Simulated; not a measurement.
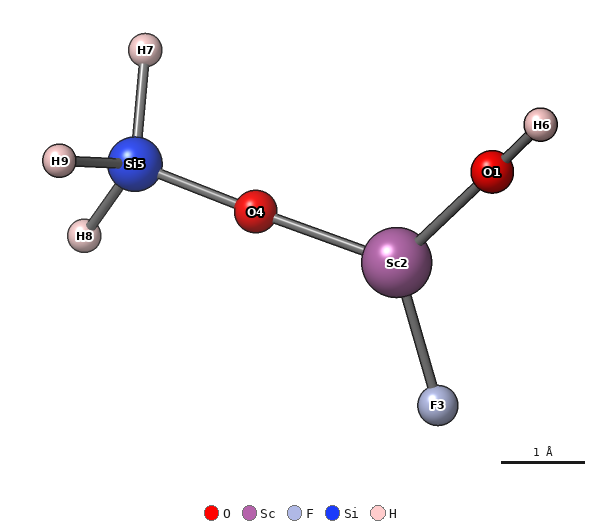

Fig. 1: The structure (ball-and-stick view, seen at a tilt; atoms are numbered from 1 in the order of the input). Sticks mark near contacts.

# Run report: ScSiH4O2F (charge +1), single-point calculation

ScSiH4O2F, charge +1, multiplicity 2, computed with UKS wB97/def2-mTZVP.

The geometry comes from this level: PBE0-D4/def2-TZVP.

**The input**
```yaml
crystal:
  periodic: [false, false, false]
  atoms:
    - {symbol: O, position_ang: [2.268658, 1.624876, 0.590072]}
    - {symbol: Sc, position_ang: [1.559341, -0.078267, 0.393983]}
    - {symbol: F, position_ang: [2.623495, -1.569811, 0.655135]}
    - {symbol: O, position_ang: [-0.256073, -0.330474, -0.072223]}
    - {symbol: Si, position_ang: [-1.826779, -0.498703, -0.469383]}
    - {symbol: H, position_ang: [2.622156, 2.503602, 0.688899]}
    - {symbol: H, position_ang: [-2.192434, 0.445260, -1.561668]}
    - {symbol: H, position_ang: [-2.107516, -1.884848, -0.933854]}
    - {symbol: H, position_ang: [-2.690849, -0.211655, 0.709026]}
basis:
  gaussian: {orbitals: def2-mTZVP, nuclear_model: gaussian}
total_charge: 1
magnetization: {spin_polarized: true, initial_magnetization: 1}
hamiltonian: {xc: {name: wB97}}
```

Run on 4 threads of Arm Neoverse V1, 23 GiB of memory available, shared host.

Launched with:
```bash
dft run in.yaml --threads 4 --pin off --events-out ev --progress --plain --max-ram 10444MiB
```

**What the program printed**
```
Functional definition: wB97
  name "wB97"
  cite "Chai & Head-Gordon, J. Chem. Phys. 128, 084106 (2008) doi:10.1063/1.2834918"
  cite "Becke, J. Chem. Phys. 107, 8554 (1997) doi:10.1063/1.475007"
  parameter omega = 0.4/bohr
  parameter cx1 = 1.13116
  parameter cx2 = -2.74915
  parameter cx3 = 12.0900
  parameter cx4 = -5.71642
  parameter css1 = -2.55352
  parameter css2 = 11.8926
  parameter css3 = -26.9452
  parameter css4 = 17.0927
  parameter cos1 = 3.99051
  parameter cos2 = -17.0066
  parameter cos3 = 1.07292
  parameter cos4 = 8.88211
  # The coefficients of nought are those of the uniform gas.
  exchange = spin_sum(e_x_unif_sr(omega)*poly(b97_u_x, 1, cx1, cx2, cx3, cx4)) + exact_x_lr(omega)
  correlation = spin_sum(e_c_pw_same_spin*poly(b97_u_same, 1, css1, css2, css3, css4))
      + integral(e_c_pw_opposite_spin*poly(b97_u_opposite, 1, cos1, cos2, cos3, cos4))
1259 factors; their error is unknown
473 factors; integrals over basis functions are off by at most 1.9e-5 eV
mean field evaluation 1: about -35426.0976 eV, gradient 8.7e1 eV
mean field evaluation 2: about -35377.4920 eV, gradient 1.5e2 eV
mean field evaluation 4: about -35450.4482 eV, gradient 1.2e1 eV
mean field evaluation 8: about -35451.1520 eV, gradient 9.3e-1 eV
mean field evaluation 16: about -35451.2018 eV, gradient 1.4e-1 eV
mean field evaluation 32: about -35451.0439 eV, gradient 3.5e0 eV
mean field -35451.22128677 eV, -1302.8083525878 hartree, gradient 6.4e-6 eV, S^2 0.762956; 2 other end points of the search recorded, 0 dependent functions left out
reference -35451.22127501 eV, -1302.8083521560 hartree; 32, 31 occupied and 102, 103 virtual orbitals, 1259 factors
Total energy: -35451.22127501 eV, -1302.8083521560 hartree
```

**Key numbers**

- outcome: converged
- total energy: −35451.2213 eV
- ⟨S²⟩: 0.763
- SCF solution under orbital rotations: stable
- wall time: 26 s (CPU time 100 s)
- peak memory: 0.68 GiB
